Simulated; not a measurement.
# The substitutional impurity Co_Ga in GaN (F-43m) at charge 0, part 2 of 2

Wanted: the geometry of Co_Ga at charge 0 in GaN (F-43m), and the states that it brings. We take a cell of 54 host atoms with 1 Ga taken out and 1 Co put in.

Plane-wave PAW DFT, r2SCAN; relaxation and single points of a defect supercell.

So far: Starting point; Geometry, r2SCAN.

## 3. Single point on the relaxed structure

Level of this step: plane-wave PAW DFT, r2SCAN; single point of a neutral defect supercell on the structure relaxed with r2SCAN; PAW set soft_1.

This run also reports how far each state near the gap is spread.

q0.point/input.yaml

```yaml
crystal:
  checkpoint: "../q0.relax.run"
  host: checkpoint
basis:
  ecutwfc: 500
  xc_grid: 2
hamiltonian:
  xc: r2scan
  pseudopotentials: { kind: paw, paw: { folder: soft_1 } }
kpoints:
  mp_grid: { grid: [2, 2, 2], shift: [0.5, 0.5, 0.5] }
scf:
  occupations: { method: fixed }
  max_iter: 80
output:
  forces: true
  eigenvalues: true
  charged_corrections:
    epsilon: 6.0
    static_epsilon: 10.56
    defect_position: [0.333333, 0.666667, 0.666667]
  eigenstates: { localisation: true }
  populations: true
  band_densities: [{ bands: [v1, v1] }, { bands: [c1, c1] }]
  write_density: true
  write_potential: true
  volumetric_format: npy
checkpoint:
  read: "../q0.relax.run"
  write: "../q0.point.run"
  compress: false
  write_wavefunctions: false
  write_every: 100000
```

Command:

```
$ dft run input.yaml --threads 4 --pin off --max-ram 15073MiB --backend cpu --events-out ev --progress --plain --runs-dir out
```

Numbers of over 12 decimals in the logs are rounded to 6 here.

Output:

```text
[...]
crystal.checkpoint: the structure is that of <dir>, a `relax` run, at its step 5: its result, under r2scan at a charge of 0 e; 54 atoms read, 0 with a starting moment; crystal.structure_sha256 for this input is
[...]
Crystal: 54 atoms, lattice volume = 614.353 Å³
Basis set: ecut = 500 eV, 15593 PW (Γ), exchange–correlation on 144×144×144 points (8 copies of the dense FFT grid, shifted against one another)
Bands: 299, of which v1, the nominal top of the filled ones, is band 245 counted from 1 (244 counted from 0)
Symmetry: 1 space group operations
[...]
k-points: 4 of 8 (time reversal used)
[...]
Stability of the state it starts from, as read at its close in the unpolarized treatment: not read negative (Ritz values of 1 − χ₀K, real part plus size of imaginary part, from 0.61 to 1.1, by its mixing steps under no symmetry)
[...]
SCF iter   1: F=—  HF=-114099.356255 eV  |F-HF|=—  |Δ(HF+E_count)|=         —  Δρ=3.67e-6  dr2=4.42e-8  dr2_τ=2.95e-9  ethr=2.85e-11  ⟨swp⟩=3.0  Hψ=2946  notcnv=0
[...]
SCF iter   2: F=-114099.356255 eV  HF=-114099.356255 eV  |F-HF|=1.22e-9  |Δ(HF+E_count)|=   5.72e-9  Δρ=1.83e-6  dr2=1.27e-8  dr2_τ=9.47e-10  ethr=9.02e-12  ⟨swp⟩=7.0  Hψ=6125  notcnv=0
SCF 1 converged in 2 iterations: F = -114099.356255 eV  dr2 = 1.27e-8
[...]
SCF converged after 2 iterations
Free energy (F): -114099.356255 eV
[...]
Internal energy: -114099.356255 eV  (E = F + TS)
E sigma→0 (E₀):  -114099.356255 eV
Fermi energy:    11.091138 eV
[...]
--- Forces (eV/Å), atoms counted from 1 ---
  atom   1  Ga    -0.00308356     0.00174416     0.00099846
  atom   2  N      0.00012894     0.00153416    -0.00073471
  [... 15 atoms left out ...]
  atom  18  N     -0.00266334    -0.00448011    -0.00181238
  [... 10 atoms left out ...]
  atom  29  Ga     0.00370315     0.00807616     0.00624843
  atom  30  N     -0.00826652    -0.00632517    -0.00904627
  [... 2 atoms left out ...]
  atom  33  Ga    -0.00170224     0.00087536     0.00530186
  atom  34  N      0.01567349     0.00780961    -0.00184681
  atom  35  Co    -0.01048724     0.00928050     0.00404111
  atom  36  N      0.00400234    -0.00912613     0.01520046
  [... 10 atoms left out ...]
  atom  47  Ga     0.00250876    -0.00682461    -0.00018362
  [... 3 atoms left out ...]
  atom  51  Ga    -0.00661431    -0.00085816    -0.00564547
  [... 1 atom left out ...]
  atom  53  Ga    -0.00194791    -0.00412271    -0.00894445
  [... 1 atom left out ...]
  max |Σ_I F_I| component: 8.39e-3 eV/Å
--- Band table (eV) ---
[...]
[... further k-points left out ...]
--- Löwdin populations: 54 sites ---
  site symbol       q [e]
     0     Ga     12.1634
     1      N      5.8062
  [... 15 atoms left out ...]
    17      N      5.8045
  [... 10 atoms left out ...]
    28     Ga     12.1859
    29      N      5.8031
  [... 2 atoms left out ...]
    32     Ga     12.1857
    33      N      5.8053
    34     Co     15.8641
    35      N      5.7971
  [... 10 atoms left out ...]
    46     Ga     12.1857
  [... 3 atoms left out ...]
    50     Ga     12.1857
  [... 1 atom left out ...]
    52     Ga     12.1832
  [... 1 atom left out ...]
  spilling = 0.001807 (of n_electrons = 490.000000)
--- Band densities, each state counted as filled ---
  window                                       electrons  max residual (eV)  cut levels
  bands: [v1, v1]                               2.000000             2.8e-9           0
  bands: [c1, c1]                               2.000000             7.7e-5           0
```

The job ended after 57 s (4 threads of Arm Neoverse V1, shared host; peak memory 4.3 GiB).

States next to the filling edge at the first k-point, on the run's own zero (eigenstates.tsv). The participation number counts the atoms that a state is spread over, of 54; bands count from 0.

```tsv
spin	band	energy (eV)	occupation	participation	largest share on	share
both	239	8.814	2.00	34.4	N50	0.05
both	240	9.252	2.00	30.2	N40	0.05
both	241	9.253	2.00	30.3	N44	0.05
both	242	9.768	2.00	2.3	Co35	0.65
both	243	9.774	2.00	2.3	Co35	0.66
both	244	11.091	2.00	2.7	Co35	0.59
both	245	11.283	0.00	2.8	Co35	0.58
both	246	11.287	0.00	2.8	Co35	0.58
both	247	12.344	0.00	53.1	Co35	0.02
both	248	14.087	0.00	53.2	N4	0.02
both	249	14.176	0.00	50.1	Ga7	0.03
```

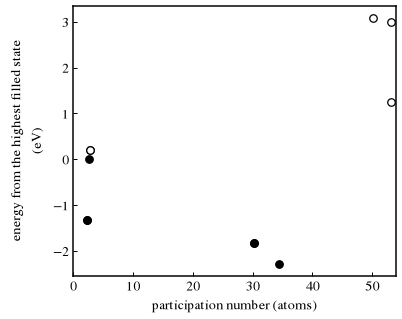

States next to the filling edge at the first k-point: energy against spread. Filled marks are occupied, open marks empty.

Under r2SCAN at the first k-point of a 2×2×2 shifted mesh, the highest filled state is spread over 3 of 54 atoms, and the lowest empty one, 0.19 eV above it, is spread over 3 of 54 atoms.

Valence electrons by atom (Löwdin), nearest atoms first, with the excess over far atoms of the same element, which can also hold differences between inequivalent host sites (the log counts sites from 0):

```tsv
atom	distance from the centre (Å)	electrons	excess
Co35	0.02	15.864	-
N36	1.90	5.797	-0.007
N30	1.91	5.803	0.000
N34	1.91	5.805	0.002
N18	1.93	5.805	0.001
Ga53	3.16	12.183	0.019
Ga51	3.16	12.186	0.021
Ga47	3.17	12.186	0.021
```

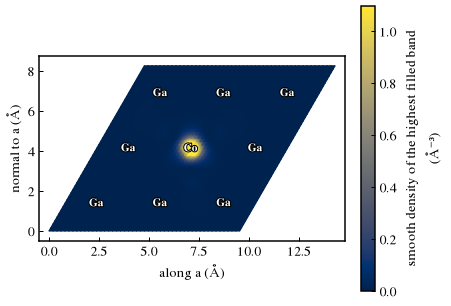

Smooth density of the highest filled band in the ac plane at fractional y = 0.667, through the centre, with atoms of Ga and Co within 0.45 Å of it.

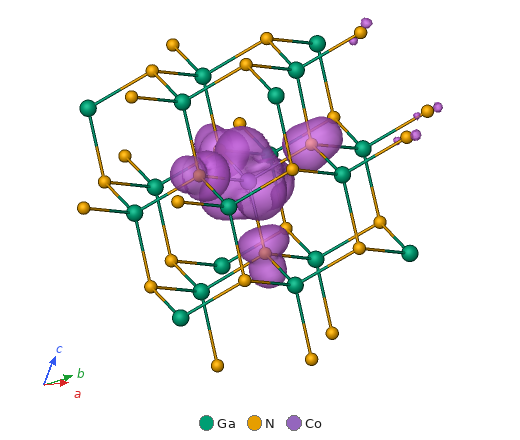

Surface of smooth density of the highest filled band = 0.019 Å⁻³, which holds about 70 % of the integral of its size. Atoms within 5.5 Å of the centre are drawn.

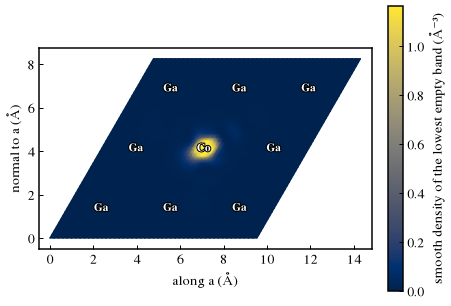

Smooth density of the lowest empty band in the ac plane at fractional y = 0.667, through the centre, with atoms of Ga and Co within 0.45 Å of it.

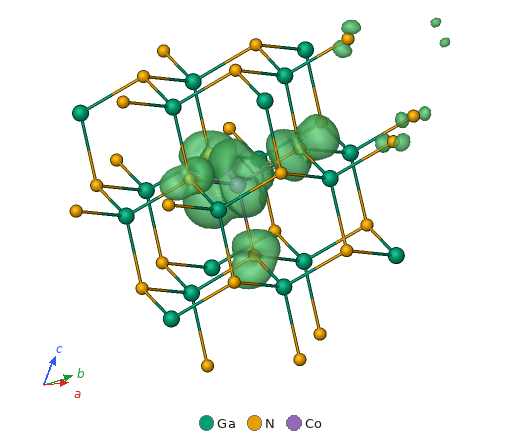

Surface of smooth density of the lowest empty band = 0.028 Å⁻³, which holds about 70 % of the integral of its size. Atoms within 5.5 Å of the centre are drawn.

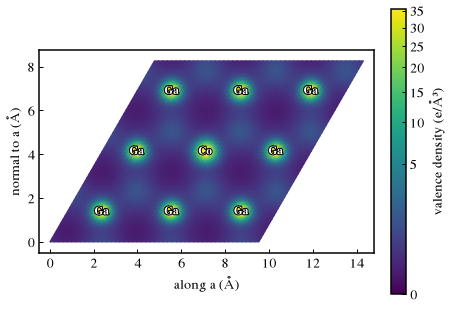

Valence density in the ac plane at fractional y = 0.667, through the centre, with atoms of Ga and Co within 0.45 Å of it. It is the smooth field of the valence electrons, not physical close to the nuclei. The colour scale is stretched toward low values.

From the caveats of place-levels on the r2SCAN run of this state at a 2×2×2 shifted mesh, each cut to its opening words:

- charge 0: its alignment with the host at atomic sites is doubtful: the mean over the far sites moves by -0.0537 eV from their farther parts to their nearer, more than [...]

## 4. Outcome

```yaml
charge: 0
total_moment: none, the run has no spin polarisation
energy_over_the_lowest_state_of_this_charge_uncorrected: 1.37 eV
energy_gained_in_the_first_finished_relaxation_of_this_state_as_set_up: 1.37 eV, from the randomly displaced start
largest_displacement_from_the_ideal_sites: 0.05 Å
neighbours_of_co35: N 1.91, N 1.91, N 1.91, N 1.92, Ga 3.16, Ga 3.16, Ga 3.16, Ga 3.17, Ga 3.17, Ga 3.17, Ga 3.17, Ga 3.17, Ga 3.17, Ga 3.18 Å
move_of_co35_off_its_site: 0.02 Å
highest_filled_state_at_the_first_k_point: spread over 3 of 54 atoms
lowest_empty_state_at_the_first_k_point: 0.19 eV above it, spread over 3 of 54 atoms
```

At charge 0 the cell relaxes by 1.37 eV from its start (a figure that depends in part on that start) in its first finished relaxation; after the last one (r2SCAN) atoms stand up to 0.05 Å from the ideal sites; at the first k-point the highest filled state is spread over 3 of 54 atoms and the lowest empty one lies 0.19 eV above it. place-levels (r2SCAN) holds charge 0 at 4 μB (lowest), 2 μB (0.33 eV over the lowest) and 0 μB (1.37 eV over the lowest), and puts (+1/0) at 0.14 eV and (0/−1) at 1.30 eV above the valence top, with a gap of 2.17 eV. Another run of this charge, with another spin or start, lies 1.37 eV lower under r2SCAN at a 2×2×2 shifted mesh, so this is not the ground state. The energy fell by 1.369 eV from the randomly displaced start; against the sites as typed, N36 ends farthest off, by 0.05 Å, once the mean shift is taken out. What this leaves open: r2SCAN makes the gap too small and tends to spread out bound carriers.

[Logs are printed without paths, hosts, clocks, repeated set-up lines and the standing remarks that a program may print on its own settings, such as how far it seeks lower states.]

[Hosts, paths, dates, database ids (printed as entryN), source tags and the programs' standing remarks are cut or masked in the printed files.]

[A defect's name tells the site on which it was built; relaxed atoms can leave that site.]

[For some hosts the program warned that the k-mesh of the response run may be too coarse for force constants and the static dielectric constant; such warnings are not shown here.]
